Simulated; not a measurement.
## Charge state 0 of H_O in CaO (Fm-3m)

One charge state (0) of a hydrogen on a lattice site in CaO (Fm-3m), run in a cell of 54 host atoms with 1 O taken out and 1 H put in.

Calculated with an electronic-structure code; plane-wave PAW DFT, r2SCAN; relaxation and single points of a defect supercell.

## (1) Starting point

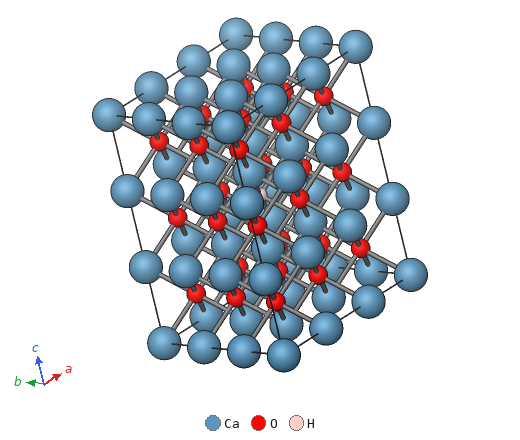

Start, viewed slightly off an axis; calcium blue, oxygen red, hydrogen pink. Bonds to atoms that aren't drawn are left out. Some periodic images of atoms are drawn too.

The cell holds 54 atoms: 27 Ca, 26 O and 1 H. Cell: a = 10.173 Å, b = 10.173 Å, c = 10.173 Å, α = 60.0°, β = 60.0°, γ = 60.0°. It derives from CaO (space group Fm-3m). Nearest the centre at fractional (0.500, 0.500, 0.500): H28 at 0.00 Å, Ca51 at 2.40 Å, Ca47 at 2.40 Å, Ca35 at 2.40 Å, Ca45 at 2.40 Å, Ca29 at 2.40 Å, Ca33 at 2.40 Å, O22 at 3.39 Å.

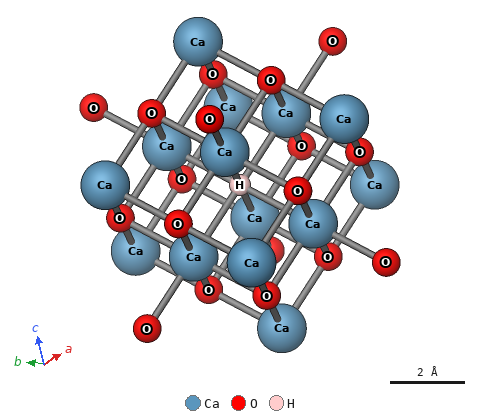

The atoms within 5 Å of the centre.

The host's dielectric constants go in as inputs: 3.85 for the electrons alone, 16.67 with the ions, computed on the host (DFPT, PBEsol, on the r2SCAN cell), and a cell off the functional's own equilibrium shifts the ionic part.

The cell's shortest repeat is 10.2 Å.

Spin is on, and the cell's moment is fixed at 1 μB.

## (2) Relaxation, r2SCAN

Random displacements of about 0.05 Å break the site symmetry at the start, so that the relaxation can reach a distorted minimum if there is one. Forces are taken at one point at (¼, ¼, ¼). The electron count is odd, so at least one spin is unpaired; this run locks the moment at 1 μB.

Input file q0_M1.relax/input.yaml:

```yaml
crystal:
  lattice:
    - [0.0, 7.19307716, 7.19307716]
    - [7.19307716, 0.0, 7.19307716]
    - [7.19307716, 7.19307716, 0.0]
  atoms:
    - { symbol: Ca, position: [0.0, 0.0, 0.0] }
    - { symbol: O, position: [0.16666667, 0.16666667, 0.16666667] }
    - { symbol: Ca, position: [0.0, 0.0, 0.33333333] }
    - { symbol: O, position: [0.16666667, 0.16666667, 0.5] }
    - { symbol: Ca, position: [0.0, 0.0, 0.66666667] }
    - { symbol: O, position: [0.16666667, 0.16666667, 0.83333333] }
    - { symbol: Ca, position: [0.0, 0.33333333, 0.0] }
    - { symbol: O, position: [0.16666667, 0.5, 0.16666667] }
    - { symbol: Ca, position: [0.0, 0.33333333, 0.33333333] }
    - { symbol: O, position: [0.16666667, 0.5, 0.5] }
    - { symbol: Ca, position: [0.0, 0.33333333, 0.66666667] }
    - { symbol: O, position: [0.16666667, 0.5, 0.83333333] }
    - { symbol: Ca, position: [0.0, 0.66666667, 0.0] }
    - { symbol: O, position: [0.16666667, 0.83333333, 0.16666667] }
    - { symbol: Ca, position: [0.0, 0.66666667, 0.33333333] }
    - { symbol: O, position: [0.16666667, 0.83333333, 0.5] }
    - { symbol: Ca, position: [0.0, 0.66666667, 0.66666667] }
    - { symbol: O, position: [0.16666667, 0.83333333, 0.83333333] }
    - { symbol: Ca, position: [0.33333333, 0.0, 0.0] }
    - { symbol: O, position: [0.5, 0.16666667, 0.16666667] }
    - { symbol: Ca, position: [0.33333333, 0.0, 0.33333333] }
    - { symbol: O, position: [0.5, 0.16666667, 0.5] }
    - { symbol: Ca, position: [0.33333333, 0.0, 0.66666667] }
    - { symbol: O, position: [0.5, 0.16666667, 0.83333333] }
    - { symbol: Ca, position: [0.33333333, 0.33333333, 0.0] }
    - { symbol: O, position: [0.5, 0.5, 0.16666667] }
    - { symbol: Ca, position: [0.33333333, 0.33333333, 0.33333333] }
    - { symbol: H, position: [0.5, 0.5, 0.5] }
    - { symbol: Ca, position: [0.33333333, 0.33333333, 0.66666667] }
    - { symbol: O, position: [0.5, 0.5, 0.83333333] }
    - { symbol: Ca, position: [0.33333333, 0.66666667, 0.0] }
    - { symbol: O, position: [0.5, 0.83333333, 0.16666667] }
    - { symbol: Ca, position: [0.33333333, 0.66666667, 0.33333333] }
    - { symbol: O, position: [0.5, 0.83333333, 0.5] }
    - { symbol: Ca, position: [0.33333333, 0.66666667, 0.66666667] }
    - { symbol: O, position: [0.5, 0.83333333, 0.83333333] }
    - { symbol: Ca, position: [0.66666667, 0.0, 0.0] }
    - { symbol: O, position: [0.83333333, 0.16666667, 0.16666667] }
    - { symbol: Ca, position: [0.66666667, 0.0, 0.33333333] }
    - { symbol: O, position: [0.83333333, 0.16666667, 0.5] }
    - { symbol: Ca, position: [0.66666667, 0.0, 0.66666667] }
    - { symbol: O, position: [0.83333333, 0.16666667, 0.83333333] }
    - { symbol: Ca, position: [0.66666667, 0.33333333, 0.0] }
    - { symbol: O, position: [0.83333333, 0.5, 0.16666667] }
    - { symbol: Ca, position: [0.66666667, 0.33333333, 0.33333333] }
    - { symbol: O, position: [0.83333333, 0.5, 0.5] }
    - { symbol: Ca, position: [0.66666667, 0.33333333, 0.66666667] }
    - { symbol: O, position: [0.83333333, 0.5, 0.83333333] }
    - { symbol: Ca, position: [0.66666667, 0.66666667, 0.0] }
    - { symbol: O, position: [0.83333333, 0.83333333, 0.16666667] }
    - { symbol: Ca, position: [0.66666667, 0.66666667, 0.33333333] }
    - { symbol: O, position: [0.83333333, 0.83333333, 0.5] }
    - { symbol: Ca, position: [0.66666667, 0.66666667, 0.66666667] }
    - { symbol: O, position: [0.83333333, 0.83333333, 0.83333333] }
  host:
    repeats: [3, 3, 3]
    atoms:
      - { symbol: Ca, position: [0.0, 0.0, 0.0] }
      - { symbol: O, position: [0.5, 0.5, 0.5] }
basis:
  ecutwfc: 500
  xc_grid: 2
hamiltonian:
  xc: r2scan
  pseudopotentials: { kind: paw, paw: { folder: soft_1 } }
kpoints:
  mp_grid: { grid: [1, 1, 1], shift: [0.25, 0.25, 0.25] }
magnetization:
  spin_polarized: true
  initial_magnetization: 1
  spin_locking: { lock_magnetization: hard }
scf:
  occupations: { method: fixed }
  max_iter: 100
output:
  forces: true
  charged_corrections:
    epsilon: 3.85
    static_epsilon: 16.67
    defect_position: [0.5, 0.5, 0.5]
relax:
  f_tol: 0.02
  max_steps: 80
  random_displacement: { amplitude: 0.05, seed: 1965 }
checkpoint:
  write: "../q0_M1.relax.run"
  compress: false
  write_wavefunctions: true
  write_every: 100000
```

Command:

```sh
dft run input.yaml --threads 4 --pin off --max-ram 15073MiB --backend cpu --events-out ev --progress --plain --runs-dir out
```

Numbers of over 12 decimals in the logs are rounded to 6 here.

The program printed:

```text
[... repeated set-up lines and file paths are left out, and long positions are rounded to six places ...]
Warning: This run holds its total moment fixed (magnetization.spin_locking.lock_magnetization: hard) and mixes its density by anderson or broyden (scf.mixing.algorithm, typed or taken by auto). [...]
Engine: dft, aarch64-unknown-linux-gnu
Pseudopotentials: kind: paw
Pseudopotential: Ca, paw, valence charge 10, recommended cutoff 500 eV (meta_gga), soft_1/Ca.paw
Pseudopotential: O, paw, valence charge 6, recommended cutoff 500 eV (meta_gga), soft_1/O.paw
Pseudopotential: H, paw, valence charge 1, recommended cutoff 500 eV (meta_gga), soft_1/H.paw
Functional definition: r2SCAN
  parameter k0 = 0.174
  parameter k1 = 0.065
  parameter a1 = 4.9479
  exchange = r2scan_x(k0 = k0, k1 = k1, a1 = a1)
  correlation = r2scan_c
Crystal: 54 atoms, lattice volume = 744.345 Å³
Basis set: ecut = 500 eV, 18883 PW (Γ), exchange–correlation on 150×150×150 points (8 copies of the dense FFT grid, shifted against one another)
Bands: 268, of which v1, the nominal top of the filled ones, is band 214 counted from 1 (213 counted from 0)
Symmetry: 1 space group operations
k-points: 1
Non-local potential: Ca, projectors of the file, l = 0: 3, l = 1: 2, l = 2: 2
Non-local potential: O, projectors of the file, l = 0: 2, l = 1: 2, l = 2: 1
Non-local potential: H, projectors of the file, l = 0: 2, l = 1: 1
PAW form: soft (Blöchl's): semilocal exchange-correlation on the pseudo side does not see the compensation charge
PAW frozen core: Ca, regenerated for the run's functional (the file was generated under x = pbe(κ = 0.804, μ = 0.219515), c = pbe(β = 0.066725))
PAW frozen core: O, regenerated for the run's functional (the file was generated under x = pbe(κ = 0.804, μ = 0.219515), c = pbe(β = 0.066725))
PAW one-centre angular grid: Ca, 302 points (default); XC on 160 Gauss nodes
PAW one-centre angular grid: O, 302 points (default); XC on 160 Gauss nodes
PAW one-centre angular grid: H, 302 points (default); XC on 160 Gauss nodes
Initial density: superposition of atomic densities (chi_scale 0.1, normalization cell, long waves kept (reshape's long-wave potential 0.34 eV rms))
Starting moments: Σ|m| = 1 μB on 54 of 54 sites
Initial wavefunctions: pseudopotential atomic-orbital guess
Functional: x = r2scan, c = r2scan; τ floored in thin density (d = 2e-4 eV/Å³)
SCF iter   1: F=—  HF=-64088.175372 eV  |F-HF|=—  |Δ(HF+E_count)|=         —  Δρ=4.63e-2 (↑4.63e-2 ↓4.56e-2)  dr2=5.99e1  dr2_τ=3.15e-1  dr2_m=3.95e-2  M=1.000 μB ∫|m|=1.031 μB  β_m=1.20  ethr=3.10e-3  ⟨swp⟩=8.0  Hψ=2267  notcnv=0  defer=104
preconditioner: auto → Resta (q_TF=auto, 2.487 Å⁻¹)  ε∞=3.1  [insulator: Δε(μ)=0.209 eV  Ē_g=18.308 eV  n_scr=180 (ndim 8)  ℏωp=26.3 eV  f_vac=0.000  ε∞_Penn≈3.1]
spin=Collinear: Resta preconditioning applied to the charge; magnetization (m = ρ↑ − ρ↓) channel mixes plain (no charge-response kernel on spin).
SCF iter   2: F=—  HF=-64081.401841 eV  |F-HF|=—  |Δ(HF+E_count)|=    6.77e0  Δρ=1.89e-2 (↑1.88e-2 ↓1.89e-2)  dr2=1.18e1  dr2_τ=2.36e-1  dr2_m=2.74e-3  M=1.000 μB ∫|m|=1.079 μB  β_m=1.20  ethr=3.10e-3  ⟨swp⟩=5.5  Hψ=1189  notcnv=0  defer=102  κ⁻¹=1.0e0(r=1)
SCF iter   3: F=—  HF=-64080.973538 eV  |F-HF|=—  |Δ(HF+E_count)|=   4.28e-1  Δρ=1.20e-2 (↑1.19e-2 ↓1.20e-2)  dr2=4.97e0  dr2_τ=5.00e-2  dr2_m=2.77e-4  M=1.000 μB ∫|m|=1.081 μB  β_m=1.20  ethr=2.77e-3  ⟨swp⟩=3.5  Hψ=598  notcnv=0  defer=102  κ⁻¹=3.4e-2(r=2)
SCF iter   4: F=—  HF=-64082.183987 eV  |F-HF|=—  |Δ(HF+E_count)|=    1.21e0  Δρ=4.73e-3 (↑4.73e-3 ↓4.72e-3)  dr2=6.20e-1  dr2_τ=8.53e-3  dr2_m=2.11e-3  M=1.000 μB ∫|m|=1.076 μB  β_m=1.20  ethr=1.16e-3  ⟨swp⟩=4.5  Hψ=881  notcnv=0  defer=103  κ⁻¹=7.2e-3(r=3)
SCF iter   5: F=—  HF=-64082.348085 eV  |F-HF|=—  |Δ(HF+E_count)|=   1.64e-1  Δρ=3.03e-3 (↑3.03e-3 ↓2.92e-3)  dr2=2.44e-1  dr2_τ=3.82e-3  dr2_m=2.96e-4  M=1.000 μB ∫|m|=1.089 μB  β_m=1.20  ethr=1.45e-4  ⟨swp⟩=3.5  Hψ=750  notcnv=0  defer=107  κ⁻¹=6.5e-4(r=4)
SCF iter   6: F=—  HF=-64082.365935 eV  |F-HF|=—  |Δ(HF+E_count)|=   1.78e-2  Δρ=1.18e-3 (↑1.08e-3 ↓1.18e-3)  dr2=2.87e-2  dr2_τ=6.03e-4  dr2_m=1.91e-3  M=1.000 μB ∫|m|=1.103 μB  β_m=1.20  ethr=5.72e-5  ⟨swp⟩=6.5  Hψ=913  notcnv=0  defer=106  κ⁻¹=3.9e-4(r=5)
SCF iter   7: F=—  HF=-64082.391067 eV  |F-HF|=—  |Δ(HF+E_count)|=   2.51e-2  Δρ=7.65e-4 (↑7.65e-4 ↓4.80e-4)  dr2=2.54e-2  dr2_τ=1.51e-4  dr2_m=8.69e-4  M=1.000 μB ∫|m|=1.094 μB  β_m=1.20  ethr=6.72e-6  ⟨swp⟩=4.5  Hψ=1024  notcnv=0  defer=103  κ⁻¹=8.5e-5(r=6)
SCF iter   8: F=—  HF=-64082.392424 eV  |F-HF|=—  |Δ(HF+E_count)|=   1.36e-3  Δρ=5.48e-4 (↑5.48e-4 ↓3.77e-4)  dr2=1.47e-2  dr2_τ=8.46e-5  dr2_m=2.75e-4  M=1.000 μB ∫|m|=1.090 μB  β_m=1.20  ethr=5.96e-6  ⟨swp⟩=4.0  Hψ=688  notcnv=0  defer=104  κ⁻¹=2.0e-5(r=7)
SCF iter   9: F=—  HF=-64082.391943 eV  |F-HF|=—  |Δ(HF+E_count)|=   4.81e-4  Δρ=1.62e-4 (↑1.58e-4 ↓1.62e-4)  dr2=4.75e-4  dr2_τ=1.77e-5  dr2_m=1.36e-5  M=1.000 μB ∫|m|=1.087 μB  β_m=1.20  ethr=3.45e-6  ⟨swp⟩=5.0  Hψ=716  notcnv=0  defer=105  κ⁻¹=4.6e-6(r=8)
[...]
relax step   2: F+E_penalty+E_count = -64083.11178810 eV  Δ(F+E_penalty+E_count) = -7.180e-1 eV  max|allowed force component| = 7.262e-1 eV/Å  Δτ_max = 0.1939 Å  (14 SCF iters, dr2 threshold 1.00e-4 eV, accepted)
relax step   3: F+E_penalty+E_count = -64083.38228918 eV  Δ(F+E_penalty+E_count) = -2.705e-1 eV  max|allowed force component| = 8.331e-2 eV/Å  Δτ_max = 0.0876 Å  (8 SCF iters, dr2 threshold 3.30e-5 eV, accepted)
relax step   4: F+E_penalty+E_count = -64083.38766157 eV  Δ(F+E_penalty+E_count) = -5.372e-3 eV  max|allowed force component| = 4.641e-2 eV/Å  Δτ_max = 0.0211 Å  (9 SCF iters, dr2 threshold 4.34e-7 eV, accepted)
relax step   5: F+E_penalty+E_count = -64083.38828511 eV  Δ(F+E_penalty+E_count) = -6.235e-4 eV  max|allowed force component| = 3.295e-2 eV/Å  Δτ_max = 0.0080 Å  (8 SCF iters, accepted)
[...]
relax step   6: F+E_penalty+E_count = -64083.38932479 eV  Δ(F+E_penalty+E_count) = -1.040e-3 eV  max|allowed force component| = 4.450e-3 eV/Å  Δτ_max = 0.0039 Å  (8 SCF iters, accepted)
NSCF: frozen V_eff on 1 k-points
the band table was solved once a step of the walk had ended and its energy, with any forces and stress, was formed, with the checks that follow a solve (2447 applications of the Hamiltonian). They found nothing against the state; [...]
iter 1 solved again at ethr=2.09e-12 eV; its pass at ethr=3.10e-3 eV (dr2=8.93e-9 eV) is discarded
SCF iter   1: F=—  HF=-64083.389325 eV  |F-HF|=—  |Δ(HF+E_count)|=         —  Δρ=8.70e-7 (↑8.59e-7 ↓8.70e-7)  dr2=8.92e-9  dr2_τ=3.50e-10  dr2_m=6.07e-11  M=1.000 μB ∫|m|=1.136 μB  β_m=1.20  ethr=2.09e-12  ⟨swp⟩=2.0  Hψ=1743  notcnv=0
SCF iter   2: F=-64083.389325 eV  HF=-64083.389325 eV  |F-HF|=2.94e-9  |Δ(HF+E_count)|=   2.31e-9  Δρ=6.29e-7 (↑6.29e-7 ↓6.26e-7)  dr2=4.86e-9  dr2_τ=2.11e-10  dr2_m=4.63e-12  M=1.000 μB ∫|m|=1.136 μB  ethr=2.09e-12  ⟨swp⟩=2.0  Hψ=941  notcnv=0
SCF 7 converged in 2 iterations: F = -64083.389325 eV  dr2 = 4.86e-9
NSCF: frozen V_eff on 1 k-points
the band table was solved once a step of the walk had ended and its energy, with any forces and stress, was formed, with the checks that follow a solve (1734 applications of the Hamiltonian). They found nothing against the state; [...]
SCF converged after 2 iterations
Stability not checked: this state was not tested for a lower state beside it, because the mixer in use, unlike msr1, does not test its closes by its own steps (another_mixer; see scf.mixing.algorithm and scf.lower_state_search)
Magnetization: 1.0000 μB (214.0000 up, 213.0000 down)
Absolute magnetization: 1.1380 μB (∫|ρ↑−ρ↓|, with the PAW one-centre terms)
Spin contamination: 0.0004 ħ² per cell (⟨S²⟩ above its minimum at these occupations)
Per-site moments (μB) at R_I (Å): [(0.022120, 0.990980), (-0.000467638, 0.986587), (0.013865, 0.986704), [... 51 left out ...]
Free energy (F): -64083.389325 eV
Harris-Foulkes:  -64083.389325 eV  (|F-HF|=2.94e-9)
Internal energy: -64083.389325 eV  (E = F + TS)
E sigma→0 (E₀):  -64083.389325 eV
Fermi energy:    11.958342 (↑ 11.958342, ↓ 7.245811) eV
--- Per-component energies (eV) ---
  E_band       = -3066.077097
  E_kinetic    = 11372.197021
  E_local      = -24137.379739  (includes V_loc(G=0)·N_el)
  E_nonlocal   = 3764.447340
  E_hartree    = 8061.433517
  E_xc         = -5342.396197
  E_vxc        = -7605.515299  (∫ρ·V_xc dr)
  E_paw        = -27803.198110  (= ΣΔE_a)
  E_vpaw       = -3049.006361  (= ΣTr[D̂ρ^β])
  E_aug_tail   = 0.006842  (compensation charges beyond the density's cutoff)
  E_vtau       = 466.306148  (kinetic-family band-sum trace: ∫τ·v_τ [+ j·A + Jᵃ·Aᵃ] dr)
  E_ewald      = -29991.711560
  E_core_change = -6.788439  (= ΣΔE_core)
  E_smearing   = -0.000000  (= −TS)
  E_closure    = -0.000000  (closes the sum)
  Σ components = -64083.389325   (vs F -64083.389325, Δ=0.00e0)
--- Forces (eV/Å), atoms counted from 1 ---
  atom   1  Ca    -0.00037421     0.00116371     0.00112038
  atom   2  O      0.00084262    -0.00022614    -0.00093052
  [... 9 atoms left out ...]
  atom  12  O     -0.00138846     0.00139868     0.00095404
  [... 15 atoms left out ...]
  atom  28  H     -0.00125119     0.00188678     0.00068250
  atom  29  Ca    -0.00048335    -0.00104650    -0.00122146
  atom  30  O     -0.00031770    -0.00070587     0.00050200
  [... 1 atom left out ...]
  atom  32  O     -0.00146760     0.00280080    -0.00117688
  atom  33  Ca    -0.00052786    -0.00019354    -0.00156829
  [... 1 atom left out ...]
  atom  35  Ca     0.00308822     0.00186970     0.00108539
  [... 9 atoms left out ...]
  atom  45  Ca     0.00115258    -0.00144835    -0.00046602
  [... 1 atom left out ...]
  atom  47  Ca     0.00188754    -0.00167947     0.00036745
  [... 3 atoms left out ...]
  atom  51  Ca     0.00270276     0.00177024     0.00006933
  [... 3 atoms left out ...]
  max |Σ_I F_I| component: 5.61e-2 eV/Å
--- Band table (eV) ---
  k-point 0 ↑: bands = ["-31.7244", "-31.6993", "-31.6957", "-31.6955", [... 260 left out ...] "15.7487", "15.7869", "15.7870", "15.8551"]
  k-point 0 ↓: bands = ["-31.6969", "-31.6715", "-31.6679", "-31.6677", [... 260 left out ...] "15.7834", "15.8236", "15.8237", "15.8824"]
--- Relaxed structure (6 steps of the walk, 6 accepted, 0 SCFs on fresh bases) ---
  F+E_penalty+E_count = -64083.38932479 eV   max|allowed force component| = 4.450e-3 eV/Å
  atoms:
    - { symbol: Ca, position: [0.000433, -0.000347, 0.000201] }
    - { symbol: O, position: [0.167235, 0.166323, 0.166913] }
    [... 9 atoms left out ...]
    - { symbol: O, position: [0.169778, 0.499655, 0.830856] }
    [... 15 atoms left out ...]
    - { symbol: H, position: [0.500286, 0.499768, 0.500181] }
    - { symbol: Ca, position: [0.327406, 0.326558, 0.672612] }
    - { symbol: O, position: [0.500480, 0.499611, 0.832001] }
    [... 1 atom left out ...]
    - { symbol: O, position: [0.500426, 0.830344, 0.169510] }
    - { symbol: Ca, position: [0.327409, 0.672049, 0.327098] }
    [... 1 atom left out ...]
    - { symbol: Ca, position: [0.328074, 0.672668, 0.673231] }
    [... 9 atoms left out ...]
    - { symbol: Ca, position: [0.672887, 0.326545, 0.327125] }
    [... 1 atom left out ...]
    - { symbol: Ca, position: [0.673558, 0.327191, 0.673275] }
    [... 3 atoms left out ...]
    - { symbol: Ca, position: [0.673535, 0.672691, 0.327747] }
    [... 3 atoms left out ...]
```

Elapsed: 4.4 min, on 4 threads of Arm Neoverse V1, shared host; peak memory 3.2 GiB; 17 min of CPU time.

The steps of the relaxation:

```
step  energy less that of the first step (eV)  largest force component (eV/Å)
   1                                   0.0000                          1.5123
   2                                  -0.7180                          0.7262
   3                                  -0.9885                          0.0833
   4                                  -0.9939                          0.0464
   5                                  -0.9945                          0.0329
   6                                  -0.9955                          0.0044
```

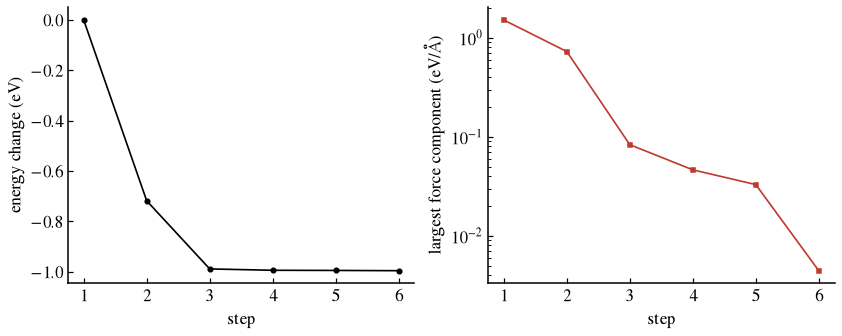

Energy and largest force along the relaxation.

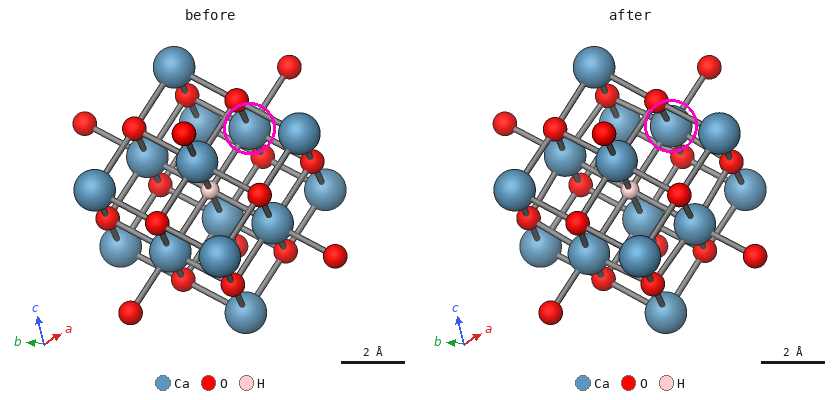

Before and after: the atoms that start within 5 Å of the centre. Ca47, which moves most, is ringed if it is among them.

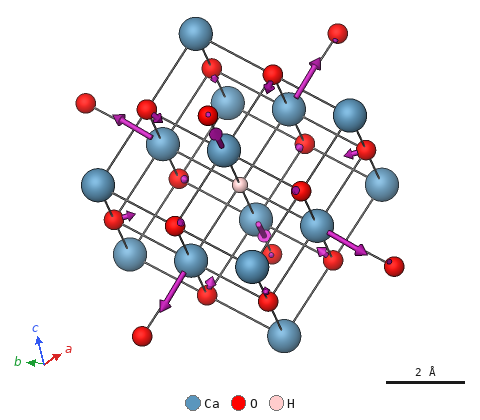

Displacements in the relaxation from the typed sites near the centre, exaggerated, the mean shift taken out; the longest in the cell stands for 0.09 Å.

The atoms that moved most (Å, from the sites as typed, ahead of the random displacement, the mean shift of all atoms taken out):

```
atom      dx      dy      dz  length
Ca47   0.005   0.092   0.005   0.093
Ca45  -0.092  -0.005  -0.005   0.093
Ca33  -0.005  -0.092  -0.005   0.092
Ca29  -0.005  -0.005  -0.092   0.092
Ca51   0.004   0.005   0.092   0.092
Ca35   0.092   0.005   0.005   0.092
 O40   0.020  -0.020   0.000   0.028
 O24   0.000  -0.020   0.020   0.028
```

The largest force component ends at 0.0044 eV/Å, within the tolerance of 0.02 eV/Å. The energy fell by 1.00 eV, counted from the randomly displaced start.

Neighbours of H28 at the end:

```
atom  distance (Å)
Ca35         2.488
Ca33         2.489
Ca29         2.489
Ca51         2.490
Ca45         2.491
Ca47         2.491
 O16         3.362
 O12         3.363
 O32         3.363
 O24         3.364
 O44         3.364
 O40         3.364
 O10         3.375
 O26         3.375
 O22         3.375
 O34         3.376
```

(Part 1 of 2 ends here.)

[Logs are printed without paths, hosts, clocks, repeated set-up lines and the standing remarks that a program may print on its own settings, such as how far it seeks lower states.]

[Hosts, paths, dates, database ids (printed as entryN), source tags and the programs' standing remarks are cut or masked in the printed files.]

[A defect's name tells the site on which it was built; relaxed atoms can leave that site.]

[For some hosts the program warned that the k-mesh of the response run may be too coarse for force constants and the static dielectric constant; such warnings are not shown here.]
